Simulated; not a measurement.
# From PBE to G0W0: CBrF3 (P2_1/c)

Aim: the quasiparticle gap of CBrF3 (P2_1/c), starting from PBE.

Main program and level: unnamed code; PBE, then G0W0 on it, plane waves, PAW.

### Step 1. The starting structure

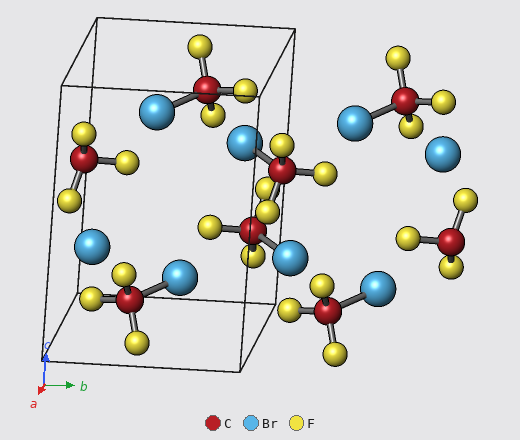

Start, viewed slightly off an axis; carbon red, bromine blue, fluorine yellow. 1×2×1 cells are drawn. Bonds to atoms that aren't drawn are left out.

The start is a cell from the Crystallography Open Database.

### Step 2. Relaxation

The structure is relaxed first.

This step: DFT, PBE, plane waves, PAW; PAW set soft_1.

input.yaml

```yaml
crystal:
  lattice:
    - [7.9616, 0.0, 0.0]
    - [0.0, 5.8533, 0.0]
    - [-3.0148630402, 0.0, 7.5675568613]
  atoms:
    - { symbol: C, position: [0.8023, 0.11, 0.6888] }
    - { symbol: C, position: [0.1977, 0.61, 0.8112] }
    - { symbol: C, position: [0.1977, 0.89, 0.3112] }
    - { symbol: C, position: [0.8023, 0.39, 0.1888] }
    - { symbol: Br, position: [0.6526, 0.8888, 0.7419] }
    - { symbol: Br, position: [0.3474, 0.3888, 0.7581] }
    - { symbol: Br, position: [0.3474, 0.1112, 0.2581] }
    - { symbol: Br, position: [0.6526, 0.6112, 0.2419] }
    - { symbol: F, position: [0.9601, 0.124, 0.8191] }
    - { symbol: F, position: [0.0399, 0.624, 0.6809] }
    - { symbol: F, position: [0.0399, 0.876, 0.1809] }
    - { symbol: F, position: [0.9601, 0.376, 0.3191] }
    - { symbol: F, position: [0.7244, 0.3141, 0.665] }
    - { symbol: F, position: [0.2756, 0.8141, 0.835] }
    - { symbol: F, position: [0.2756, 0.6859, 0.335] }
    - { symbol: F, position: [0.7244, 0.1859, 0.165] }
    - { symbol: F, position: [0.8255, 0.0548, 0.5408] }
    - { symbol: F, position: [0.1745, 0.5548, 0.9592] }
    - { symbol: F, position: [0.1745, 0.9452, 0.4592] }
    - { symbol: F, position: [0.8255, 0.4452, 0.0408] }
kpoints:
  mp_grid: { grid: [4, 4, 4] }
hamiltonian:
  xc: pbe
  pseudopotentials: { kind: paw, paw: { folder: soft_1 } }
scf:
  occupations: { method: fermi_dirac, width: 0.02 }
relax:
  f_tol: 0.02
  max_steps: 60
output:
  write_density: true
  write_potential: true
  elf: true
  volumetric_format: npy
```

The run is started by

```console
$ dft run input.yaml --threads 2 --pin off --max-ram 92160MiB --backend cuda --events-out ev --progress --plain --runs-dir out --devices 1 --max-vram 13GiB
```

Numbers of over 12 decimals in the logs are rounded to 6 here.

The program printed:

```text
GPUs: using 1 of 1 available (devices: 1).
Engine: dft, x86_64-unknown-linux-gnu
Pseudopotentials: kind: paw
Pseudopotential: C, paw, valence charge 4, recommended cutoff 420 eV (normal), soft_1/C.paw
Pseudopotential: Br, paw, valence charge 7, recommended cutoff 420 eV (normal), soft_1/Br.paw
Pseudopotential: F, paw, valence charge 7, recommended cutoff 420 eV (normal), soft_1/F.paw
Functional definition: PBE
  parameter kappa = 0.804
  parameter beta = 0.066725
  exchange = pbe_x(kappa = kappa, mu = beta*pi^2/3)
  correlation = pbe_c(beta = beta)
device memory: the entry about to start is reckoned to put 3.8 GiB on a device that reports 43.0 GiB free (of which the cap on the GPU budget leaves the run 13.0 GiB)
GPU FFT provider: cuFFT
GPU libraries: cuBLAS 13.8.2, cuFFT 12.4.0, cuSOLVER 12.3.4
Crystal: 20 atoms, lattice volume = 352.661 Å³
Basis set: ecut = 420 eV, 6897 PW (Γ), exchange–correlation on 108×80×120 points (8 copies of the dense FFT grid, shifted against one another)
Bands: 84, of which v1, the nominal top of the filled ones, is band 64 counted from 1 (63 counted from 0)
Symmetry: 4 space group operations
Space group: P21/c (ITA 14), of the structure as read, at distance tolerance 7.1e-5 Å
k-points: 30 of 64
Non-local potential: C, projectors of the file, l = 0: 2, l = 1: 2, l = 2: 1
Non-local potential: Br, projectors of the file, l = 0: 2, l = 1: 2, l = 2: 2
Non-local potential: F, projectors of the file, l = 0: 2, l = 1: 2, l = 2: 1
PAW form: soft (Blöchl's): semilocal exchange-correlation on the pseudo side does not see the compensation charge
PAW one-centre angular grid: C, 110 points (default); XC on 64 Gauss nodes
PAW one-centre angular grid: Br, 110 points (default); XC on 64 Gauss nodes
PAW one-centre angular grid: F, 110 points (default); XC on 64 Gauss nodes
Initial density: superposition of atomic densities (chi_scale 0.1, normalization cell, long waves kept (reshape's long-wave potential 0.79 eV rms))
Initial wavefunctions: pseudopotential atomic-orbital guess
GPU buffer pool allocated for 129600 grid points (all kernels)
GPU transforms: local potential and band sums: pruned to the plane-wave sphere, on 54×40×60
Functional: x = pbe(κ = 0.804, μ = 0.219515), c = pbe(β = 0.066725)
SCF iter   1: F=—  HF=-21834.197631 eV  |F-HF|=—  |Δ(HF+E_count)|=         —  Δρ=6.52e-2  dr2=1.32e1  ethr=3.10e-3  ⟨swp⟩=6.3  Hψ=10362  notcnv=0  defer=83
preconditioner: auto → Resta (q_TF=auto, 2.304 Å⁻¹)  ε∞=2.7  [insulator: Δε(μ)=5.931 eV  Ē_g=17.220 eV  σ=0.020 eV  W_gap=1.00  n_scr=66 (ndim 8)  ℏωp=22.4 eV  f_vac=0.161  D(μ)=0.00/eV (n_scr^D=0)  ε∞_Penn≈2.7]
SCF iter   2: F=—  HF=-21830.616501 eV  |F-HF|=—  |Δ(HF+E_count)|=    3.58e0  Δρ=3.26e-2  dr2=2.41e0  ethr=3.10e-3  ⟨swp⟩=3.0  Hψ=4229  notcnv=0  defer=480
SCF iter   3: F=—  HF=-21829.975072 eV  |F-HF|=—  |Δ(HF+E_count)|=   6.41e-1  Δρ=8.95e-3  dr2=2.49e-1  ethr=1.88e-3  ⟨swp⟩=3.0  Hψ=4836  notcnv=0  defer=480
SCF iter   4: F=—  HF=-21829.921922 eV  |F-HF|=—  |Δ(HF+E_count)|=   5.31e-2  Δρ=3.32e-3  dr2=3.29e-2  ethr=1.94e-4  ⟨swp⟩=2.8  Hψ=4408  notcnv=0  defer=480
SCF iter   5: F=—  HF=-21829.919301 eV  |F-HF|=—  |Δ(HF+E_count)|=   2.62e-3  Δρ=1.16e-3  dr2=4.13e-3  ethr=2.57e-5  ⟨swp⟩=2.0  Hψ=4174  notcnv=0  defer=480
SCF iter   6: F=—  HF=-21829.920198 eV  |F-HF|=—  |Δ(HF+E_count)|=   8.97e-4  Δρ=2.65e-4  dr2=2.17e-4  ethr=3.23e-6  ⟨swp⟩=2.1  Hψ=3547  notcnv=0  defer=480
SCF iter   7: F=—  HF=-21829.920385 eV  |F-HF|=—  |Δ(HF+E_count)|=   1.86e-4  Δρ=1.38e-4  dr2=3.95e-5  ethr=1.69e-7  ⟨swp⟩=2.0  Hψ=3720  notcnv=0  defer=480
SCF iter   8: F=-21829.920384 eV  HF=-21829.920383 eV  |F-HF|=1.10e-6  |Δ(HF+E_count)|=   1.22e-6  Δρ=4.09e-5  dr2=4.29e-6  ethr=7.81e-9  ⟨swp⟩=11.0  Hψ=22893  notcnv=0
SCF 1 converged in 8 iterations: F = -21829.920384 eV  dr2 = 4.29e-6
  greatest PAW one-centre occupation: 0.934 electrons in one spin orbital (limit 2), on the F atom at site 11 (counted from 0), in its partial waves of l = 0
relax step   1: F+E_penalty+E_count = -21829.92038446 eV  Δ(F+E_penalty+E_count) = +0.000e0 eV  max|allowed force component| = 8.591e-1 eV/Å  Δτ_max = 0.0000 Å  (8 SCF iters, dr2 threshold 1.00e-5 eV, accepted)
[... from here on, the SCF cycles and remarks between the steps are left out ...]
relax step   2: F+E_penalty+E_count = -21830.05887311 eV  Δ(F+E_penalty+E_count) = -1.385e-1 eV  max|allowed force component| = 3.687e-1 eV/Å  Δτ_max = 0.0402 Å  (5 SCF iters, dr2 threshold 4.61e-5 eV, accepted)
relax step   3: F+E_penalty+E_count = -21830.07836330 eV  Δ(F+E_penalty+E_count) = -1.949e-2 eV  max|allowed force component| = 7.742e-2 eV/Å  Δτ_max = 0.0564 Å  (6 SCF iters, dr2 threshold 8.50e-6 eV, accepted)
relax step   4: F+E_penalty+E_count = -21830.07820179 eV  Δ(F+E_penalty+E_count) = +1.615e-4 eV  max|allowed force component| = 7.212e-2 eV/Å  Δτ_max = 0.0628 Å  (8 SCF iters, rejected (line search))
relax step   5: F+E_penalty+E_count = -21830.07836368 eV  Δ(F+E_penalty+E_count) = -3.791e-7 eV  max|allowed force component| = 7.742e-2 eV/Å  Δτ_max = 0.0000 Å  (8 SCF iters, accepted)
relax step   6: F+E_penalty+E_count = -21830.07821544 eV  Δ(F+E_penalty+E_count) = +1.482e-4 eV  max|allowed force component| = 7.218e-2 eV/Å  Δτ_max = 0.0628 Å  (8 SCF iters, rejected (line search))
relax step   7: F+E_penalty+E_count = -21830.08347422 eV  Δ(F+E_penalty+E_count) = -5.111e-3 eV  max|allowed force component| = 2.313e-2 eV/Å  Δτ_max = 0.0314 Å  (7 SCF iters, accepted)
relax step   8: F+E_penalty+E_count = -21830.08365287 eV  Δ(F+E_penalty+E_count) = -1.787e-4 eV  max|allowed force component| = 3.104e-2 eV/Å  Δτ_max = 0.0101 Å  (6 SCF iters, accepted)
relax step   9: F+E_penalty+E_count = -21830.08382017 eV  Δ(F+E_penalty+E_count) = -1.673e-4 eV  max|allowed force component| = 2.440e-3 eV/Å  Δτ_max = 0.0046 Å  (5 SCF iters, accepted)
device memory: the entry about to start is reckoned to put 4.0 GiB (of the 4.3 GiB reckoned in all, the device holds 0.3 GiB already) on a device that reports 38.9 GiB free (of which the cap on the GPU budget leaves the run 12.7 GiB)
NSCF: frozen V_eff on 30 k-points
the band table was solved once a step of the walk had ended and its energy, with any forces and stress, was formed, with the checks that follow a solve (14258 applications of the Hamiltonian). They found nothing against the state; the energy, forces and stress were not computed again (output.eigenvalues in the input reference)
SCF converged after 5 iterations
Free energy (F): -21830.083820 eV
Harris-Foulkes:  -21830.083820 eV  (|F-HF|=3.29e-8)
Internal energy: -21830.083820 eV  (E = F + TS)
E sigma→0 (E₀):  -21830.083820 eV
Fermi energy:    2.528712 eV
--- Per-component energies (eV) ---
  E_band       = -1148.272115
  E_kinetic    = 3226.602855
  E_local      = -12182.183254  (includes V_loc(G=0)·N_el)
  E_nonlocal   = 1341.152986
  E_hartree    = 4609.767173
  E_xc         = -1883.810571
  E_vxc        = -1831.712189  (∫ρ·V_xc dr)
  E_paw        = -12110.553640  (= ΣΔE_a)
  E_vpaw       = -921.663178  (= ΣTr[D̂ρ^β])
  E_aug_tail   = 0.008404  (compensation charges beyond the density's cutoff)
  E_ewald      = -4831.067773
  E_smearing   = -0.000000  (= −TS)
  E_closure    = 0.000000  (closes the sum)
  Σ components = -21830.083820   (vs F -21830.083820, Δ=0.00e0)
--- Forces (eV/Å), atoms counted from 1 ---
  atom   1  C      0.00244009    -0.00085838    -0.00022082
  atom   2  C     -0.00244009    -0.00085838     0.00022082
  atom   3  C     -0.00244009     0.00085838     0.00022082
  atom   4  C      0.00244009     0.00085838    -0.00022082
  atom   5  Br     0.00022129     0.00073243     0.00005205
  atom   6  Br    -0.00022129     0.00073243    -0.00005205
  atom   7  Br    -0.00022129    -0.00073243    -0.00005205
  atom   8  Br     0.00022129    -0.00073243     0.00005205
  atom   9  F     -0.00099221    -0.00034866     0.00047027
  atom  10  F      0.00099221    -0.00034866    -0.00047027
  atom  11  F      0.00099221     0.00034866    -0.00047027
  atom  12  F     -0.00099221     0.00034866     0.00047027
  atom  13  F     -0.00100582     0.00062485    -0.00003383
  atom  14  F      0.00100582     0.00062485     0.00003383
  atom  15  F      0.00100582    -0.00062485     0.00003383
  atom  16  F     -0.00100582    -0.00062485    -0.00003383
  atom  17  F     -0.00093454    -0.00056265    -0.00022568
  atom  18  F      0.00093454    -0.00056265     0.00022568
  atom  19  F      0.00093454     0.00056265     0.00022568
  atom  20  F     -0.00093454     0.00056265    -0.00022568
  max |Σ_I F_I| component: 2.17e-19 eV/Å
--- Band table (eV; the first three rows and the last of 30) ---
  k-point 0: bands = [... 60 lower, -0.1498, -0.0677, -0.0212, -0.0043, 4.9616, 5.2392, 5.4454, 5.5725, ... 16 higher]
  k-point 1: bands = [... 60 lower, -0.1134, -0.1029, -0.0718, 0.0206, 4.9895, 5.1835, 5.4963, 5.5749, ... 16 higher]
  k-point 2: bands = [... 60 lower, -0.1218, -0.1218, -0.0170, -0.0170, 5.0728, 5.0728, 5.5602, 5.5602, ... 16 higher]
  k-point 29: bands = [... 60 lower, -0.2237, -0.2237, -0.0637, -0.0637, 5.2536, 5.2536, 5.4068, 5.4068, ... 16 higher]
--- Relaxed structure (9 steps of the walk, 7 accepted, 0 SCFs on fresh bases) ---
  F+E_penalty+E_count = -21830.08382017 eV   max|allowed force component| = 2.440e-3 eV/Å
  atoms:
    - { symbol: C, position: [0.801923, 0.108777, 0.687547] }
    - { symbol: C, position: [0.198077, 0.608777, 0.812453] }
    - { symbol: C, position: [0.198077, 0.891223, 0.312453] }
    - { symbol: C, position: [0.801923, 0.391223, 0.187547] }
    - { symbol: Br, position: [0.647667, 0.886820, 0.741662] }
    - { symbol: Br, position: [0.352333, 0.386820, 0.758338] }
    - { symbol: Br, position: [0.352333, 0.113180, 0.258338] }
    - { symbol: Br, position: [0.647667, 0.613180, 0.241662] }
    - { symbol: F, position: [0.962007, 0.121725, 0.821793] }
    - { symbol: F, position: [0.037993, 0.621725, 0.678207] }
    - { symbol: F, position: [0.037993, 0.878275, 0.178207] }
    - { symbol: F, position: [0.962007, 0.378275, 0.321793] }
    - { symbol: F, position: [0.724198, 0.315614, 0.661341] }
    - { symbol: F, position: [0.275802, 0.815614, 0.838659] }
    - { symbol: F, position: [0.275802, 0.684386, 0.338659] }
    - { symbol: F, position: [0.724198, 0.184386, 0.161341] }
    - { symbol: F, position: [0.829867, 0.047805, 0.541384] }
    - { symbol: F, position: [0.170133, 0.547805, 0.958616] }
    - { symbol: F, position: [0.170133, 0.952195, 0.458616] }
    - { symbol: F, position: [0.829867, 0.452195, 0.041384] }
```

Run time: 80 s. Hardware: 1 × NVIDIA H100 80GB HBM3 (shared by 6 runs) with 2 threads of AMD EPYC 7R13 (Zen 3), shared host; peak memory 1.3 GiB.

Relaxation path:

```tsv
step	energy less that of the first step (eV)	largest force component (eV/Å)
1	0.0000	0.8591
2	-0.1385	0.3687
3	-0.1580	0.0774
4	-0.1578	0.0721
5	-0.1580	0.0774
6	-0.1578	0.0722
7	-0.1631	0.0231
8	-0.1633	0.0310
9	-0.1634	0.0024
```

Relaxation steps 4, 6 were tried and not accepted.

Forces are held to the 4 operations that the run works with; a distortion that breaks them can't arise in this run.

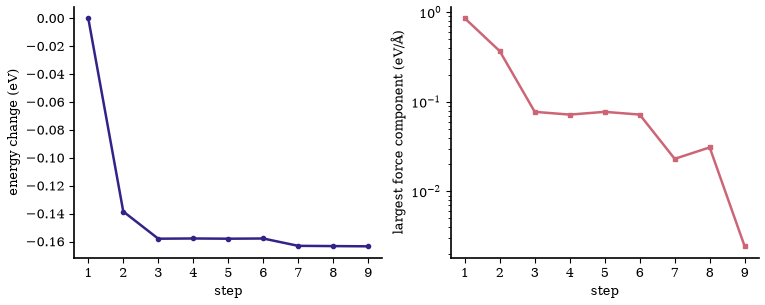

Energy and largest force along the relaxation.

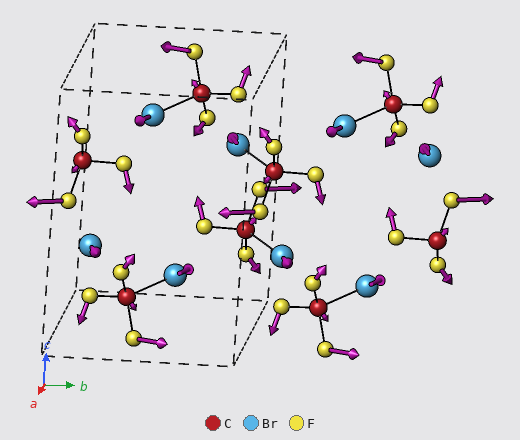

Displacements in the relaxation, exaggerated; the longest in the cell stands for 0.05 Å. Bonds to atoms that aren't drawn are left out. 1×2×1 cells are drawn.

The atoms that moved most (Å):

```tsv
atom	dx	dy	dz	length
F20	0.033	0.041	0.004	0.053
F19	-0.033	0.041	-0.004	0.053
F17	0.033	-0.041	0.004	0.053
F18	-0.033	-0.041	-0.004	0.053
Br5	-0.039	-0.012	-0.002	0.040
Br7	0.039	0.012	0.002	0.040
Br6	0.039	-0.012	0.002	0.040
Br8	-0.039	0.012	-0.002	0.040
```

The relaxed structure:

```cif
data_structure
_symmetry_space_group_name_H-M 'P 1'
_symmetry_Int_Tables_number 1
_cell_length_a 7.9616
_cell_length_b 5.8533
_cell_length_c 8.1460
_cell_angle_alpha 90.000
_cell_angle_beta 111.722
_cell_angle_gamma 90.000
_cell_volume 352.66
loop_
_atom_site_label
_atom_site_type_symbol
_atom_site_fract_x
_atom_site_fract_y
_atom_site_fract_z
_atom_site_occupancy
C1 C 0.80192 0.10878 0.68755 1
C2 C 0.19808 0.60878 0.81245 1
C3 C 0.19808 0.89122 0.31245 1
C4 C 0.80192 0.39122 0.18755 1
Br5 Br 0.64767 0.88682 0.74166 1
Br6 Br 0.35233 0.38682 0.75834 1
Br7 Br 0.35233 0.11318 0.25834 1
Br8 Br 0.64767 0.61318 0.24166 1
F9 F 0.96201 0.12173 0.82179 1
F10 F 0.03799 0.62173 0.67821 1
F11 F 0.03799 0.87827 0.17821 1
F12 F 0.96201 0.37827 0.32179 1
F13 F 0.72420 0.31561 0.66134 1
F14 F 0.27580 0.81561 0.83866 1
F15 F 0.27580 0.68439 0.33866 1
F16 F 0.72420 0.18439 0.16134 1
F17 F 0.82987 0.04781 0.54138 1
F18 F 0.17013 0.54781 0.95862 1
F19 F 0.17013 0.95219 0.45862 1
F20 F 0.82987 0.45219 0.04138 1
```

(Part 1 of 3 ends here.)

[Paths, hosts, dates, memory and timing lines, banners, echoed tables and standing remarks are left out of the program output.]

[Logs are printed without paths, hosts, clocks, repeated set-up lines and the standing remarks that a program may print on its own settings, such as how far it seeks lower states.]

[Runs of the session that timed out or met a known fault of the program may be left out.]

[Cells called generated may have been cut or substituted from an entry of the Crystallography Open Database or the Materials Project.]

[Hosts, paths, dates, database ids (printed as entryN), source tags and the programs' standing remarks are cut or masked in the printed files.]

[Where an RPA ε∞ is given, it is that of the G0W0 mesh and is not shown converged in it. Names of k-points follow the symmetry that the program found, which can be lower than the space group named. Band edges on a path are those of the sampled points; other points can move an edge, and change direct to indirect where valleys lie close.]

[Hybrid gaps are those of their k-mesh and are not shown converged in it.]
